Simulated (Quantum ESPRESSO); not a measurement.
# E(M) of CrSe2

How stiff is the total moment of CrSe2, and does E(M) have further minima?

Method: LDA; plane waves with GBRV 1.5 LDA potentials, no spin-orbit coupling, in Quantum ESPRESSO 7.5.

## Step 1: The structure

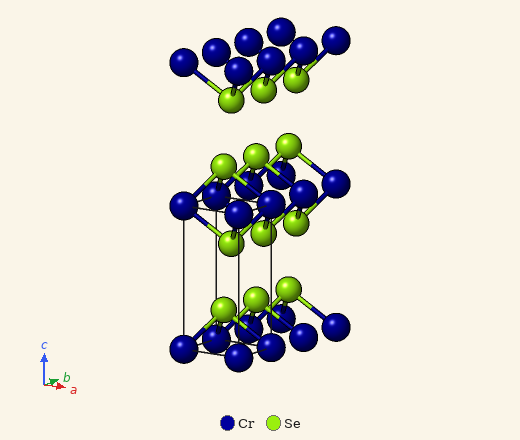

The starting structure, seen slightly off an axis (chromium blue, selenium green). 1×3×2 cells are drawn. Bonds to atoms that aren't drawn are left out. Some periodic images of atoms are drawn too.

Coordinates:

```cif
data_structure
_symmetry_space_group_name_H-M 'P-3m1'
_symmetry_Int_Tables_number 164
_cell_length_a 3.5281
_cell_length_b 3.5281
_cell_length_c 5.7730
_cell_angle_alpha 90.000
_cell_angle_beta 90.000
_cell_angle_gamma 120.000
_cell_volume 62.23
loop_
_atom_site_label
_atom_site_type_symbol
_atom_site_symmetry_multiplicity
_atom_site_Wyckoff_symbol
_atom_site_fract_x
_atom_site_fract_y
_atom_site_fract_z
_atom_site_occupancy
Cr1 Cr 1 a 0.00000 0.00000 0.00000 1
Se1 Se 2 d 0.66667 0.33333 0.75285 1
```

The cell comes from Materials Project 2023-11-01, a database of computed structures, and need not be the stable phase.

## Step 2: The free run

File pw.in:

```
&CONTROL
  calculation = 'scf'
  prefix = 'pwscf'
  outdir = './tmp'
  pseudo_dir = './pseudo'
  disk_io = 'nowf'
/
&SYSTEM
  ibrav = 0
  celldm(1) = 8
  nat = 3
  ntyp = 2
  ecutwfc = 40
  ecutrho = 280
  nbnd = 22
  occupations = 'smearing'
  smearing = 'fd'
  degauss = 0.00734986
  nspin = 2
  starting_magnetization(1) = 0.2143
  starting_magnetization(2) = 0
/
&ELECTRONS
  conv_thr = 6d-09
  electron_maxstep = 150
  mixing_beta = 0.3
/
ATOMIC_SPECIES
Cr     51.9961 cr_lda_v1.5.uspp.F.UPF
Se     78.9710 se_lda_v1.uspp.F.UPF
CELL_PARAMETERS alat
   0.8333847648077    0.0000000000000    0.0000000000000
  -0.4166923824039    0.7217323774408    0.0000000000000
   0.0000000000000    0.0000000000000    1.3636799600999
ATOMIC_POSITIONS crystal
Cr      0.0000000000    0.0000000000    0.0000000000
Se      0.6666666700    0.3333333300    0.7528510100
Se      0.3333333300    0.6666666700    0.2471489900
K_POINTS automatic
8 8 4 0 0 0
```

Started as:

```sh
$ OMP_NUM_THREADS=1 mpirun -n 2 pw.x -nk 2 -in pw.in > pw.out
```

Planned after this: moment fixed at 0 μB; moment fixed at 0.365 μB; moment fixed at 0.731 μB; all moments.

What does the calculation give for the energy at zero total moment?

At zero total moment the site moments vanish, so the 423 meV a cell is the energy of forming them. The points show one minimum alone. The cell holds one seeded atom, so opposed orders, which may lie lower, cannot form in it.

```
moment of the free run                              : 2.16 μB a cell
energy at zero total moment                         : 423 meV a cell over the lowest
ΔE/ΔM² from the lowest point to 2.56 and to 1.83 μB : 414 and 563 meV/μB²
```

Energies are free energies at an electronic temperature of 1160 K, which lowers moments and differences where the moments are itinerant.

Wall times in the study that this comes from, which may hold more runs than are used here (Quantum ESPRESSO's pw.x, SCF, LDA, spin-polarised, CrSe2, 3 atoms, k-mesh 8×8×4, cutoff 544.2 eV): 10 runs, 32 to 43 s each, on 2 MPI ranks of Arm Neoverse V1, shared host.

[Logs and program files are shortened in this print: banners, set-up blocks, solver, clock and traceback lines can be left out without a mark of their own.]

[Logs are printed without paths, hosts, clocks, repeated set-up lines and the standing remarks that a program may print on its own settings, such as how far it seeks lower states.]

[Hosts, paths, dates, database ids (printed as entryN), source tags and the programs' standing remarks are cut or masked in the printed files.]

[Where a cell is said to come from a database of computed structures, the database is the Materials Project.]
